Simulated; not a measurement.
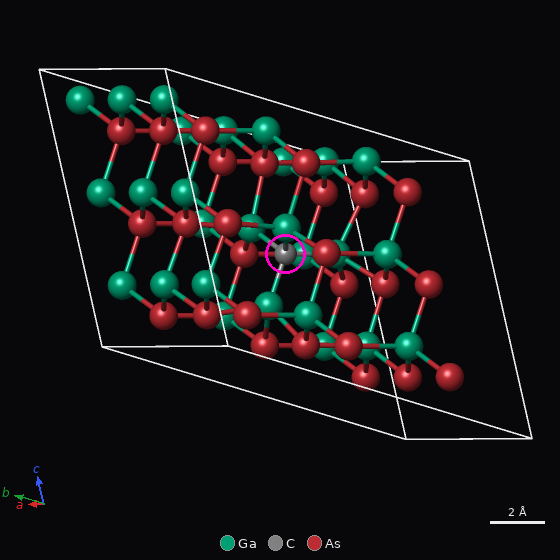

View from a general direction, drawn as a ball-and-stick model. The lines enclose the supercell; boundary atoms appear with their images. The host is GaAs, in a cell of 54 sites, and the cell is neutral. A ring marks the defect's site.

Question: Name the defect and give its surroundings.

Answer: Carbon on an arsenic site (a substitutional impurity). It is bonded to four Ga in a tetrahedral arrangement at about 2.0 Å.

Method used: unnamed code, DFT LDA, scalar-relativistic, plane waves, PAW. It ran with 420 eV cutoff, a 2×2×2 k-point grid, Gaussian smearing of 0.02 eV, collinear spins.

Question: Does the defective cell carry a moment?

Answer: No net moment in this solution; with an odd number of electrons that comes from partly filled bands.

The atoms were relaxed in the host's cell with the program, DFT LDA, scalar-relativistic, plane waves, PAW.

Time and hardware: the LDA relaxation behind this (54 atoms in its input) needed 26 min of wall time on 8 threads of Intel Xeon at 2.5 GHz (Skylake/Cascade Lake), with a peak memory of 15 GiB. The machine was shared, so the time is rough. The program was a development build.
